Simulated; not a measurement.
**Energy of Os along a strain of the cell**

System: Os (P6₃/mmc, 2 atoms in the cell).
Method: DFT PBE, scalar-relativistic, plane waves, PAW, no spin polarisation.

The 8 runs differ only in the geometry, by a strain of the cell at fixed fractional positions. Against run 5, the strain is εzz = η. The structure derives from an entry of the Crystallography Open Database.

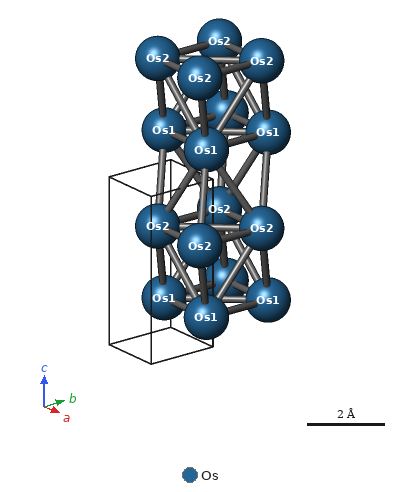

Figure 1. The structure of run 5 (ball-and-stick view of the cell of the calculation, repeated 2 × 2 × 2, seen slightly off an axis; atoms are numbered from 1 in the order of the input). An atom can appear more than once, as a periodic image.

### Input of run 5
```yaml
crystal:
  lattice:
    - [2.7340999755, 0.0, 0.0]
    - [-1.3670499878, 2.3678000353, 0.0]
    - [0.0, 0.0, 4.48168875]
  atoms:
    - { symbol: Os, position: [0.3333333333, 0.6666666667, 0.25] }
    - { symbol: Os, position: [0.6666666667, 0.3333333333, 0.75] }
basis:
  ecutwfc: 420
kpoints:
  mp_grid: { grid: [18, 18, 12] }
hamiltonian:
  xc: pbe
scf:
  occupations: { method: gaussian, width: 0.15 }
output:
  forces: true
  stress: true
  eigenvalues: true
```

Command:
```bash
dft run input.yaml --threads 1 --pin off --max-ram 2560MiB --backend cpu --events-out ev --progress --plain --runs-dir out
```

Lattice vectors (Å) and fractional positions of run 5:
```
   2.734100    0.000000    0.000000
  -1.367050    2.367800    0.000000
   0.000000    0.000000    4.481689
Os  0.333333  0.666667  0.250000
Os  0.666667  0.333333  0.750000
```

Run 3 differs from it as follows:
```diff
-    - [0.0, 0.0, 4.48168875]
+    - [0.0, 0.0, 3.9957225]
```

### Results, with one run withheld

```tsv
run	strain parameter η (%)	free energy per atom, from the lowest run given (meV)	pressure (GPa)
1	−18.0723	1332.79	134.18
2	−14.4578	704.67	89.73
3	−10.8434	?	?
4	−7.2289	67.76	28.69
5	0.0000	0.00	−6.08
6	3.6145	102.29	−16.77
7	7.2289	261.83	−24.26
8	9.0313	356.28	−27.03
```

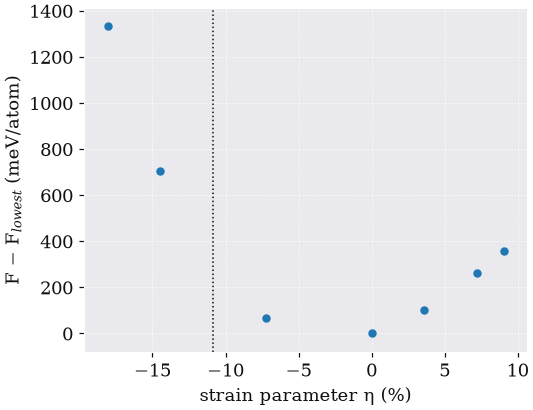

Figure 2. Free energy per atom of the runs given; the dotted line marks run 3.

What should run 3 give?

A cubic polynomial in the coordinate, fitted to the 7 runs given, misses them by at most 5.90 meV per atom. With x = η + 2.8406, it reads F = −29.391 − 1.0718 x + 4.1122 x² − 0.11004 x³ (meV per atom). At run 3 it gives 298.95 meV per atom, and the run itself gives 297.19. The fit has its minimum at η = −2.7096 %. The fit misses that run by 1.76 meV per atom.

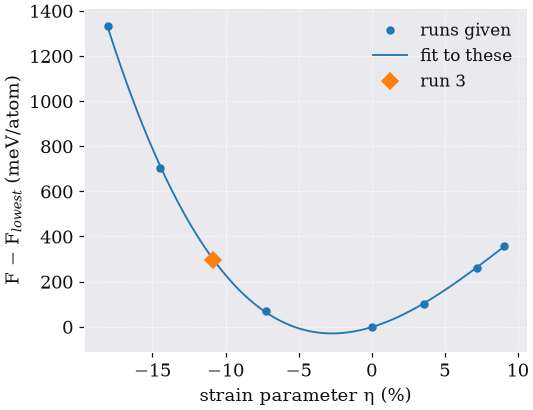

Figure 3. The fit and the withheld run.

### Output, shortened to warnings, some set-up lines, iterations and results (run 3)
```
Basis set: ecut = 420 eV, 499 PW (Γ), exchange–correlation on 40×40×54 points (8 copies of the dense FFT grid, shifted against one another)
Symmetry: 24 space group operations
k-points: 259 of 3888
Initial density: superposition of atomic densities (neutral atoms: chi_scale 0, normalization atom), corrected by the library's trained network
[...]
SCF iter   1: F=—  HF=-22768.449145 eV  |F-HF|=—  |Δ(HF+E_count)|=         —  Δρ=1.18e-2  dr2=1.46e-2  ethr=1.77e-3  ⟨swp⟩=4.9  Hψ=20493  notcnv=0
SCF iter   2: F=—  HF=-22768.450193 eV  |F-HF|=—  |Δ(HF+E_count)|=   1.05e-3  Δρ=6.78e-3  dr2=4.77e-3  ethr=4.56e-5  ⟨swp⟩=1.1  Hψ=7294  notcnv=0
SCF iter   3: F=—  HF=-22768.450787 eV  |F-HF|=—  |Δ(HF+E_count)|=   5.94e-4  Δρ=3.44e-4  dr2=2.05e-5  ethr=1.49e-5  ⟨swp⟩=2.0  Hψ=7171  notcnv=0
SCF iter   4: F=—  HF=-22768.450791 eV  |F-HF|=—  |Δ(HF+E_count)|=   4.07e-6  Δρ=8.09e-5  dr2=1.28e-6  ethr=6.42e-8  ⟨swp⟩=2.3  Hψ=8890  notcnv=0
SCF iter   5: F=-22768.450790 eV  HF=-22768.450790 eV  |F-HF|=1.25e-8  |Δ(HF+E_count)|=   4.16e-7  Δρ=1.11e-5  dr2=2.24e-8  ethr=4.01e-9  ⟨swp⟩=2.7  Hψ=8716  notcnv=0
SCF iter   6: F=-22768.450790 eV  HF=-22768.450790 eV  |F-HF|=7.35e-10  |Δ(HF+E_count)|=   5.85e-9  Δρ=2.45e-6  dr2=1.04e-9  ethr=7.02e-11  ⟨swp⟩=2.7  Hψ=18472  notcnv=0
SCF 1 converged in 6 iterations: F = -22768.450790 eV  dr2 = 1.04e-9
SCF converged after 6 iterations
Free energy (F): -22768.450790 eV
Harris-Foulkes:  -22768.450790 eV  (|F-HF|=7.35e-10)
Internal energy: -22768.438655 eV  (E = F + TS)
E sigma→0 (E₀):  -22768.444723 eV
Entropy (-TS):   -0.012135 eV (-6.068 meV/atom)
Fermi energy:    28.588883 eV
--- Per-component energies (eV) ---
  E_band       = -57.517119
  E_kinetic    = 1134.229872
  E_local      = -1424.188561  (includes V_loc(G=0)·N_el)
  E_nonlocal   = -1.663645
  E_hartree    = 614.192485
  E_xc         = -537.211735
  E_vxc        = -573.251196  (∫ρ·V_xc dr)
  E_paw        = -18025.211004  (= ΣΔE_a)
  E_vpaw       = -421.027359  (= ΣTr[D̂ρ^β])
  E_aug_tail   = -0.000116  (compensation charges beyond the density's cutoff)
  E_ewald      = -4528.585951
  E_smearing   = -0.012135  (= −TS)
  E_closure    = 0.000000  (closes the sum)
  Σ components = -22768.450790   (vs F -22768.450790, Δ=0.00e0)
--- Forces (eV/Å), atoms counted from 1 ---
  atom   1  Os     0.00000000    -0.00000000    -0.00000000
  atom   2  Os    -0.00000000     0.00000000     0.00000000
  max |Σ_I F_I| component: 1.85e-17 eV/Å
--- Stress (GPa, compression-positive) ---
       35.152420       0.000000       0.000000
        0.000000      35.152420      -0.000000
        0.000000      -0.000000      95.223048
  P = ⅓ Tr σ = 55.1760 GPa (551.760 kbar)
```

Notes: Spin–orbit coupling is left out, which matters for Os.

Timing: 8 timed runs behind this (PBE single point; inputs of 2 atoms) needed 8.5 to 10 s of wall time each (median 9.2 s), on one thread of Arm Neoverse N1. The hosts were shared, and the program was a development build.
